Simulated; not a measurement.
# BGeHO (triplet): correlated methods under varied settings

What do other methods and options give for BGeHO (triplet) at this geometry, and how long do they take?

Method: the settings change from run to run; program: unnamed code, Gaussian basis.

18 further runs of the same task are left out: 6 that didn't finish, 12 set aside as unsound or not needed. Runs told in other sessions of the task aren't counted.

## Step 1: The system

The geometry is a PBE0/def2-TZVP stationary point (not a proven minimum). No spin-orbit coupling is included. The filled d shell of Ge may be among the frozen orbitals whatever the setting's name suggests.

4 atoms, charge 0, spin multiplicity 3.

Atoms are counted from 1 here; the program's logs count them from 0.

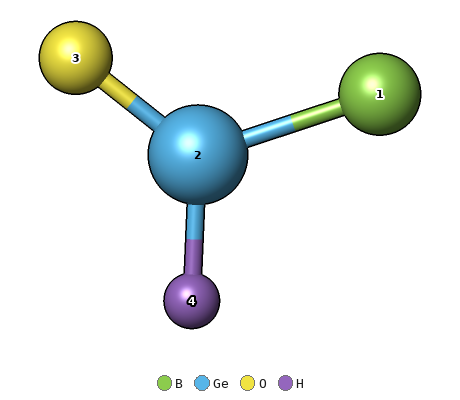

The geometry (boron green, germanium blue, oxygen yellow, hydrogen purple); atoms are numbered from 1 in the order of the file.

## Step 2: HF (ROHF)/cc-pVDZ

in.yaml

```yaml
crystal:
  periodic: [false, false, false]
  atoms:
    - {symbol: B, position_ang: [0.000000, -0.774100, 1.802429]}
    - {symbol: Ge, position_ang: [0.000000, 0.212658, 0.039677]}
    - {symbol: O, position_ang: [0.000000, -0.552059, -1.414527]}
    - {symbol: H, position_ang: [0.000000, 1.740121, 0.261323]}
basis:
  gaussian: {orbitals: cc-pVDZ}
magnetization: {spin_polarized: false, initial_magnetization: 2}
hamiltonian: {xc: hf}
accuracy: high
output: {forces: true, orbitals: {seedname: orbitals}}
```

On the command line:

```bash
> dft run in.yaml --threads 1 --pin off --events-out ev --progress --plain --max-ram 2393MiB
```

The log of the run, cut to the lines that bear on the results:

```text
Functional definition: HF
  name "HF"
  cite "Fock, Z. Phys. 61, 126 (1930) doi:10.1007/BF01340294"
  parent pbe
[...]
1267 factors; integrals over basis functions are off by at most 4.4e-9 eV
[...]
mean field -59192.43078007 eV, -2175.2817090971 hartree, gradient 3.0e-8 eV, S^2 2.000000; 4 other end points of the search recorded, 0 dependent functions left out
[...]
reference -59192.43078007 eV, -2175.2817090971 hartree; 24, 22 occupied and 36, 38 virtual orbitals, 1267 factors
Total energy: -59192.43078007 eV, -2175.2817090971 hartree
Atom 0 at     0.000000    -0.774100     1.802429 Å, force    -0.000000    -0.040733     0.128330 eV/Å
Atom 1 at     0.000000     0.212658     0.039677 Å, force    -0.000000    -0.309824    -0.853895 eV/Å
Atom 2 at     0.000000    -0.552059    -1.414527 Å, force     0.000000     0.509125     0.797915 eV/Å
Atom 3 at     0.000000     1.740121     0.261323 Å, force     0.000000    -0.158569    -0.072349 eV/Å
Dipole moment:     0.000000     0.395167     0.914337 e Å
```

It took 6.5 s on 1 thread of Arm Neoverse V1, shared host.

## Step 3: NEVPT4(SD)(2,5)/STO-3G

in.yaml: that of step 2 with these lines changed.

```diff
@@ -8,6 +8,5 @@
 basis:
-  gaussian: {orbitals: cc-pVDZ}
+  gaussian: {orbitals: STO-3G}
 magnetization: {spin_polarized: false, initial_magnetization: 2}
-hamiltonian: {xc: hf}
-accuracy: high
-output: {forces: true, orbitals: {seedname: orbitals}}
+correlation: {method: fic_nevpt4_sd, electrons: outside_noble_gas, active_space: {window: {electrons: 2, orbitals: 5}}}
+scf: {lower_state_search: full}
```

Same command.

The log of the run, cut to the lines that bear on the results:

```text
Functional definition: HF
  name "HF"
  cite "Fock, Z. Phys. 61, 126 (1930) doi:10.1007/BF01340294"
  parent pbe
[...]
327 factors; integrals over basis functions are off by at most 4.7e-5 eV
[...]
mean field -58512.75108692 eV, -2150.3039410770 hartree, gradient 1.6e-6 eV, S^2 2.000000; 18 other end points of the search recorded, 0 dependent functions left out
reference -58512.75108692 eV, -2150.3039410770 hartree; 24, 22 occupied and 5, 7 virtual orbitals, 327 factors
state -58512.77426385 eV, -2150.3047928138 hartree
state -58512.77426385 eV, -2150.3047928138 hartree; corrected -58516.95186109 eV, -2150.4583166804 hartree
state -58512.50594417 eV, -2150.2949322471 hartree
state -58512.50594417 eV, -2150.2949322471 hartree; corrected -58515.25322793 eV, -2150.3958930632 hartree
state -58512.77426385 eV, -2150.3047928138 hartree; corrected -58516.95186109 eV, -2150.4583166804 hartree
state -58512.14054534 eV, -2150.2815040878 hartree
state -58512.14054534 eV, -2150.2815040878 hartree; corrected -58516.14399200 eV, -2150.4286280390 hartree
state -58512.77426385 eV, -2150.3047928138 hartree; corrected -58516.95186109 eV, -2150.4583166804 hartree
WARN: 1 active orbitals are nearly empty or full. The corrections depend on them more than the energy does, and are more stable in an active space without them
Total energy: -58516.95186109 eV, -2150.4583166804 hartree
```

It took 6 s on 1 thread of Arm Neoverse V1, shared host.

From the report: 12 determinants; active occupations 1.00, 1.00, 0.00, 0.00, 0.00. The report marks this result as in doubt.

## Step 4: NEVPT2(4,7)/6-31G

in.yaml

```yaml
crystal:
  periodic: [false, false, false]
  atoms:
    - {symbol: B, position_ang: [0.000000, -0.774100, 1.802429]}
    - {symbol: Ge, position_ang: [0.000000, 0.212658, 0.039677]}
    - {symbol: O, position_ang: [0.000000, -0.552059, -1.414527]}
    - {symbol: H, position_ang: [0.000000, 1.740121, 0.261323]}
basis:
  gaussian: {orbitals: 6-31G}
magnetization: {spin_polarized: false, initial_magnetization: 2}
correlation: {method: sc_nevpt2, electrons: outside_noble_gas, active_space: {window: {electrons: 4, orbitals: 7}, states: [{multiplicity: 3, weights: [0.5, 1, 1]}, {multiplicity: 5, weights: [1]}]}}
accuracy: high
```

Same command.

The log of the run, cut to the lines that bear on the results:

```text
Functional definition: HF
  name "HF"
  cite "Fock, Z. Phys. 61, 126 (1930) doi:10.1007/BF01340294"
  parent pbe
[...]
940 factors; integrals over basis functions are off by at most 4.6e-9 eV
[...]
mean field -59182.81861023 eV, -2174.9284683706 hartree, gradient 2.3e-8 eV, S^2 2.000000; 13 other end points of the search recorded, 0 dependent functions left out
reference -59182.81861023 eV, -2174.9284683706 hartree; 24, 22 occupied and 25, 27 virtual orbitals, 940 factors
state -59183.60728128 eV, -2174.9574514973 hartree
state -59183.56175578 eV, -2174.9557784660 hartree
state -59181.87395116 eV, -2174.8937527902 hartree
state -59183.60728128 eV, -2174.9574514973 hartree; corrected -59188.30314394 eV, -2175.1300212669 hartree
state -59183.56175578 eV, -2174.9557784660 hartree; corrected -59188.14921566 eV, -2175.1243645072 hartree
state -59181.87395116 eV, -2174.8937527902 hartree; corrected -59185.93518278 eV, -2175.0430002996 hartree
[...]
state -59181.85514952 eV, -2174.8930618428 hartree; corrected -59185.88986264 eV, -2175.0413348151 hartree
state -59181.79300537 eV, -2174.8907780873 hartree
state -59181.79300537 eV, -2174.8907780873 hartree; corrected -59185.83412235 eV, -2175.0392863970 hartree
state -59183.55680948 eV, -2174.9555966927 hartree; corrected -59188.20012656 eV, -2175.1262354483 hartree
state -59183.49173603 eV, -2174.9532052876 hartree; corrected -59188.35837805 eV, -2175.1320510830 hartree
state -59181.85514952 eV, -2174.8930618428 hartree; corrected -59185.88986264 eV, -2175.0413348151 hartree
state -59181.79300537 eV, -2174.8907780873 hartree; corrected -59185.83412235 eV, -2175.0392863970 hartree
the orbitals are reached from a further start. From the first start the search ends at -59182.54698675 eV, -2174.9184863920 hartree
WARN: the results are in doubt because another end's mean lies 0.000 eV lower, and its corrected mean 0.036 eV higher
Total energy: -59186.90926466 eV, -2175.0787971483 hartree
In doubt: another end's mean lies 0.000 eV lower, and its corrected mean 0.036 eV higher
```

Run time: 22 s. Hardware: 1 thread of Arm Neoverse V1, shared host.

From the report: 225 determinants; active occupations (of the averaged states) 1.34, 1.24, 0.81, 0.45, 0.14, 0.01, 0.00. Mind the lines of doubt at the end of the log.

## Step 5: NEVPT2(2,3)/6-31G

in.yaml: that of step 4 with these lines changed.

```diff
@@ -10,3 +10,2 @@
 magnetization: {spin_polarized: false, initial_magnetization: 2}
-correlation: {method: sc_nevpt2, electrons: outside_noble_gas, active_space: {window: {electrons: 4, orbitals: 7}, states: [{multiplicity: 3, weights: [0.5, 1, 1]}, {multiplicity: 5, weights: [1]}]}}
-accuracy: high
+correlation: {method: sc_nevpt2, electrons: outside_noble_gas, active_space: {window: {electrons: 2, orbitals: 3}}}
```

Same command.

The log of the run, cut to the lines that bear on the results:

```text
Functional definition: HF
  name "HF"
  cite "Fock, Z. Phys. 61, 126 (1930) doi:10.1007/BF01340294"
  parent pbe
[...]
486 factors; integrals over basis functions are off by at most 4.2e-4 eV
[...]
mean field -59182.81808018 eV, -2174.9284488919 hartree, gradient 4.0e-6 eV, S^2 2.000000; 13 other end points of the search recorded, 0 dependent functions left out
reference -59182.81808018 eV, -2174.9284488919 hartree; 24, 22 occupied and 25, 27 virtual orbitals, 486 factors
state -59182.81808018 eV, -2174.9284488919 hartree
state -59182.81808018 eV, -2174.9284488919 hartree; corrected -59188.84347282 eV, -2175.1498779870 hartree
state -59181.52515777 eV, -2174.8809348697 hartree
state -59181.52515777 eV, -2174.8809348697 hartree; corrected -59186.27871721 eV, -2175.0556249569 hartree
state -59182.81808018 eV, -2174.9284488919 hartree; corrected -59188.84347282 eV, -2175.1498779870 hartree
WARN: 1 active orbitals are nearly empty or full. The corrections depend on them more than the energy does, and are more stable in an active space without them
Total energy: -59188.84347282 eV, -2175.1498779870 hartree
```

It took 13 s on 1 thread of Arm Neoverse V1, shared host.

From the report: 4 determinants; active occupations 1.00, 1.00, 0.00. The report marks this result as in doubt.

## Step 6: CASSCF(8,7)/STO-3G

in.yaml: that of step 5 with these lines changed.

```diff
@@ -8,4 +8,4 @@
 basis:
-  gaussian: {orbitals: 6-31G}
+  gaussian: {orbitals: STO-3G}
 magnetization: {spin_polarized: false, initial_magnetization: 2}
-correlation: {method: sc_nevpt2, electrons: outside_noble_gas, active_space: {window: {electrons: 2, orbitals: 3}}}
+correlation: {active_space: {window: {electrons: 8, orbitals: 7}}}
```

The command is unchanged.

The log of the run, cut to the lines that bear on the results:

```text
Functional definition: HF
  name "HF"
  cite "Fock, Z. Phys. 61, 126 (1930) doi:10.1007/BF01340294"
  parent pbe
[...]
327 factors; integrals over basis functions are off by at most 4.7e-5 eV
[...]
mean field -58512.75108692 eV, -2150.3039410770 hartree, gradient 1.6e-6 eV, S^2 2.000000; 12 other end points of the search recorded, 0 dependent functions left out
reference -58512.75108692 eV, -2150.3039410770 hartree; 24, 22 occupied and 5, 7 virtual orbitals, 327 factors
state -58515.62046386 eV, -2150.4093887349 hartree
Total energy: -58515.62046386 eV, -2150.4093887349 hartree
```

Wall time 13 s (1 thread of Arm Neoverse V1, shared host).

From the report: 1,225 determinants; active occupations 1.99, 1.96, 1.83, 1.00, 1.00, 0.17, 0.04.

## Step 7: CCSD(T) on UHF/STO-3G

in.yaml: that of step 6 with these lines changed.

```diff
@@ -9,3 +9,3 @@
   gaussian: {orbitals: STO-3G}
-magnetization: {spin_polarized: false, initial_magnetization: 2}
-correlation: {active_space: {window: {electrons: 8, orbitals: 7}}}
+magnetization: {spin_polarized: true, initial_magnetization: 2}
+correlation: {method: ccsd_t, electrons: valence}
```

Launched as before.

The log of the run, cut to the lines that bear on the results:

```text
Functional definition: HF
  name "HF"
  cite "Fock, Z. Phys. 61, 126 (1930) doi:10.1007/BF01340294"
  parent pbe
[...]
327 factors; integrals over basis functions are off by at most 4.7e-5 eV
[...]
mean field -58513.95758099 eV, -2150.3482789166 hartree, gradient 2.0e-6 eV, S^2 2.560106; 31 other end points of the search recorded, 0 dependent functions left out
determinant -58513.95758099 eV, -2150.3482789166 hartree, with singles and doubles -58517.17709413 eV, -2150.4665938421 hartree
determinant -58513.81210765 eV, -2150.3429328699 hartree, with singles and doubles -58516.92062031 eV, -2150.4571686029 hartree
determinant -58513.68777650 eV, -2150.3383637844 hartree, with singles and doubles -58516.85324555 eV, -2150.4546926263 hartree
determinant -58513.19197445 eV, -2150.3201433949 hartree, with singles and doubles -58516.94245046 eV, -2150.4579708462 hartree
[...]
determinant -58513.19197445 eV, -2150.3201433949 hartree, with singles and doubles -58517.19167005 eV, -2150.4671294973 hartree
determinant -58512.64557531 eV, -2150.3000635969 hartree, with singles and doubles -58517.01682171 eV, -2150.4607039393 hartree
determinant -58511.87043192 eV, -2150.2715776029 hartree, with singles and doubles -58517.00915514 eV, -2150.4604221979 hartree
11 core orbitals not correlated: weight in the atoms' cores, before any rotation towards them, 1.000 or more for the frozen orbitals, at most 0.000 for the correlated occupied ones
reference -58513.95758099 eV, -2150.3482789166 hartree; 13, 11 occupied and 5, 7 virtual orbitals, 327 factors
second order -1.81291821 eV of doubles, -0.00000000 eV of singles
cycle   1  -3.30468692 eV  change   -3.4e-6 eV  update   5.3e-6
cycle   2  -3.30469115 eV  change   -4.2e-6 eV  update   4.3e-6
perturbative correction -0.12760555 eV, -0.0046894173 hartree
Total energy: -58517.38987769 eV, -2150.4744134937 hartree
```

It took 8.5 s on 1 thread of Arm Neoverse V1, shared host.

From the report: ⟨S²⟩ of the determinant 2.560 (pure triplet: 2.00); correlation -3.4323 eV; T1 0.057; largest double amplitude 0.22. The determinant of CCSD(T) (⟨S²⟩ 2.56) is far from a pure spin state, so its energy mixes those of several spin states; high orders of coupled cluster remove much of that, low ones don't.

## Step 8: CCSD on ROHF/6-31G

in.yaml: that of step 7 with these lines changed.

```diff
@@ -8,4 +8,4 @@
 basis:
-  gaussian: {orbitals: STO-3G}
-magnetization: {spin_polarized: true, initial_magnetization: 2}
-correlation: {method: ccsd_t, electrons: valence}
+  gaussian: {orbitals: 6-31G}
+magnetization: {spin_polarized: false, initial_magnetization: 2}
+correlation: {method: ccsd, electrons: all, diis_vectors: 12}
```

Same command.

The log of the run, cut to the lines that bear on the results:

```text
Functional definition: HF
  name "HF"
  cite "Fock, Z. Phys. 61, 126 (1930) doi:10.1007/BF01340294"
  parent pbe
[...]
486 factors; integrals over basis functions are off by at most 4.2e-4 eV
[...]
mean field -59182.81808018 eV, -2174.9284488919 hartree, gradient 4.0e-6 eV, S^2 2.000000; 16 other end points of the search recorded, 0 dependent functions left out
[...]
determinant -59182.81808018 eV, -2174.9284488919 hartree, with singles and doubles -59194.39794777 eV, -2175.3540011766 hartree
determinant -59182.44070235 eV, -2174.9145805121 hartree, with singles and doubles -59194.04168242 eV, -2175.3409086664 hartree
determinant -59181.52515774 eV, -2174.8809348683 hartree, with singles and doubles -59192.89774603 eV, -2175.2988697794 hartree
determinant -59181.18633017 eV, -2174.8684831848 hartree, with singles and doubles -59193.66607596 eV, -2175.3271053835 hartree
[...]
determinant -59180.92652406 eV, -2174.8589354863 hartree, with singles and doubles -59192.00109695 eV, -2175.2659185334 hartree
determinant -59180.14217090 eV, -2174.8301110396 hartree, with singles and doubles -59192.42403323 eV, -2175.2814611551 hartree
determinant -59178.98520006 eV, -2174.7875931453 hartree, with singles and doubles -59189.72323074 eV, -2175.1822084943 hartree
determinant -59182.81808018 eV, -2174.9284488919 hartree, with singles and doubles -59194.42306167 eV, -2175.3549240953 hartree
determinant -59182.44070235 eV, -2174.9145805121 hartree, with singles and doubles -59194.05472255 eV, -2175.3413878825 hartree
reference -59182.81808018 eV, -2174.9284488919 hartree; 24, 22 occupied and 25, 27 virtual orbitals, 486 factors
second order -11.91927647 eV of doubles, -0.01339746 eV of singles
cycle   1  -11.60498052 eV  change    9.7e-7 eV  update   3.1e-6
WARN: the results are in doubt because among natural orbitals full CI differs from the method by -0.173 eV
Total energy: -59194.42306070 eV, -2175.3549240597 hartree
In doubt: among natural orbitals full CI differs from the method by -0.173 eV
```

It took 42 s on 1 thread of Arm Neoverse V1, shared host; peak memory 0.27 GiB.

From the report: correlation -11.6050 eV; T1 0.025; largest double amplitude 0.08. The program marks this result as in doubt; its last lines say why.

## Step 9: CCSD on ROHF/6-31G

in.yaml: that of step 8 with these lines changed.

```diff
@@ -8,4 +8,5 @@
 basis:
-  gaussian: {orbitals: 6-31G}
+  gaussian: {orbitals: 6-31G, fitting: {mean_field: def2-universal-jkfit}}
 magnetization: {spin_polarized: false, initial_magnetization: 2}
-correlation: {method: ccsd, electrons: all, diis_vectors: 12}
+hamiltonian: {pseudopotentials: {relativity: scalar}}
+correlation: {method: ccsd, electrons: outside_noble_gas}
```

Same command.

The log of the run, cut to the lines that bear on the results:

```text
Functional definition: HF
  name "HF"
  cite "Fock, Z. Phys. 61, 126 (1930) doi:10.1007/BF01340294"
  parent pbe
[...]
436 factors; integrals over basis functions are off by at most 8.0e-2 eV
[...]
mean field -59657.03584602 eV, -2192.3556303500 hartree, gradient 2.2e-6 eV, S^2 2.000000; 16 other end points of the search recorded, 0 dependent functions left out
[...]
determinant -59657.03584602 eV, -2192.3556303500 hartree, with singles and doubles -59663.42372663 eV, -2192.5903806327 hartree
determinant -59656.65709332 eV, -2192.3417114449 hartree, with singles and doubles -59663.06560933 eV, -2192.5772200645 hartree
determinant -59655.80312064 eV, -2192.3103285280 hartree, with singles and doubles -59661.97114958 eV, -2192.5369994104 hartree
determinant -59655.45781589 eV, -2192.2976388122 hartree, with singles and doubles -59662.71803586 eV, -2192.5644469752 hartree
[...]
determinant -59653.30254758 eV, -2192.2184341627 hartree, with singles and doubles -59658.81636789 eV, -2192.4210633219 hartree
determinant -59657.03584602 eV, -2192.3556303500 hartree, with singles and doubles -59663.44101192 eV, -2192.5910158553 hartree
determinant -59656.65709332 eV, -2192.3417114449 hartree, with singles and doubles -59663.07338628 eV, -2192.5775058623 hartree
16 core orbitals not correlated: weight in the atoms' cores, before any rotation towards them, 0.985 or more for the frozen orbitals, at most 0.016 for the correlated occupied ones
reference -59657.03584602 eV, -2192.3556303500 hartree; 8, 6 occupied and 25, 27 virtual orbitals, 436 factors
second order -6.10203376 eV of doubles, -0.01327722 eV of singles
cycle   1  -6.40516146 eV  change    4.4e-6 eV  update   5.0e-6
WARN: the results are in doubt because among natural orbitals full CI differs from the method by -0.175 eV
Total energy: -59663.44100748 eV, -2192.5910156922 hartree
Relativity: scalar
In doubt: among natural orbitals full CI differs from the method by -0.175 eV
```

It took 19 s on 1 thread of Arm Neoverse V1, shared host.

From the report: correlation -6.4052 eV; T1 0.045; largest double amplitude 0.08. Mind the lines of doubt at the end of the log.

## Step 10: CCSD/cc-pVDZ

in.yaml

```yaml
crystal:
  periodic: [false, false, false]
  atoms:
    - {symbol: B, position_ang: [0.000000, -0.774100, 1.802429]}
    - {symbol: Ge, position_ang: [0.000000, 0.212658, 0.039677]}
    - {symbol: O, position_ang: [0.000000, -0.552059, -1.414527]}
    - {symbol: H, position_ang: [0.000000, 1.740121, 0.261323]}
basis:
  gaussian: {orbitals: cc-pVDZ}
magnetization: {spin_polarized: true, initial_magnetization: 2}
hamiltonian: {xc: {name: r2SCAN}}
correlation: {method: ccsd, electrons: valence}
```

The command is unchanged.

The log of the run, cut to the lines that bear on the results:

```text
Functional definition: r2SCAN
  name "r2SCAN"
  cite "Furness, Kaplan, Ning, Perdew & Sun, J. Phys. Chem. Lett. 11, 8208 (2020) doi:10.1021/acs.jpclett.0c02405"
  cite "Furness, Kaplan, Ning, Perdew & Sun, J. Phys. Chem. Lett. 11, 9248 (2020) doi:10.1021/acs.jpclett.0c03077"
  parent r2scan
[...]
633 factors; integrals over basis functions are off by at most 9.2e-4 eV
[...]
mean field -59249.85916924 eV, -2177.3921634724 hartree, gradient 7.4e-6 eV, S^2 2.014803; 5 other end points of the search recorded, 0 dependent functions left out
11 core orbitals not correlated: weight in the atoms' cores, before any rotation towards them, 1.000 or more for the frozen orbitals, at most 0.000 for the correlated occupied ones
reference -59191.33932480 eV, -2175.2415988556 hartree; 13, 11 occupied and 36, 38 virtual orbitals, 633 factors
second order -10.64451171 eV of doubles, -0.84541984 eV of singles
cycle   1  -9.68868607 eV  change     1.8e0 eV  update   2.5e-1
[...]
cycle  16  -10.80270043 eV  change   -2.9e-5 eV  update   1.6e-5
Total energy: -59202.14202523 eV, -2175.6385907741 hartree
```

It took 24 s on 1 thread of Arm Neoverse V1, shared host.

From the report: ⟨S²⟩ of the determinant 2.015 (pure triplet: 2.00); correlation -10.8027 eV; T1 0.022; largest double amplitude 0.07. The orbitals are Kohn-Sham ones, so correlation energy and T1 don't compare with those on Hartree-Fock orbitals.

## Step 11: The runs in one table

 † marks a result that the program doubts.

| level | correlated | functions | energy (eV) | time |
| --- | --- | --- | --- | --- |
| HF (ROHF)/cc-pVDZ |  | 60 | -59192.4308 | 6.5 s |
| NEVPT4(SD)(2,5)/STO-3G † | outside noble gas | 29 | -58516.9519 | 6 s |
| NEVPT2(4,7)/6-31G (mean of several states) † | outside noble gas | 49 | -59186.9093 | 22 s |
| NEVPT2(2,3)/6-31G † | outside noble gas | 49 | -59188.8435 | 13 s |
| CASSCF(8,7)/STO-3G |  | 29 | -58515.6205 | 13 s |
| CCSD(T) on UHF/STO-3G | valence | 29 | -58517.3899 | 8.5 s |
| CCSD on ROHF/6-31G † | all | 49 | -59194.4231 | 42 s |
| CCSD on ROHF/6-31G (relativity set) † | outside noble gas | 49 | -59663.4410 | 19 s |
| CCSD/cc-pVDZ (on r2SCAN orbitals) | valence | 60 | -59202.1420 | 24 s |

## Step 12: Results

| quantity | value |
| --- | --- |
| runs | 9 |
| quickest | NEVPT4(SD)(2,5)/STO-3G †, 6 s |
| slowest | CCSD on ROHF/6-31G †, 42 s |

What this shows: Total energies in different bases, with other cores or another treatment of relativity can't be set against each other. «valence» and «outside noble gas» are the program's key words; the logs give how many orbitals each freezes, and for Ga to Kr the 3d shell needn't follow the word's plain sense. CCSD on ROHF/6-31G † took 7 times as long as NEVPT4(SD)(2,5)/STO-3G †; the jobs differ in more than the method.
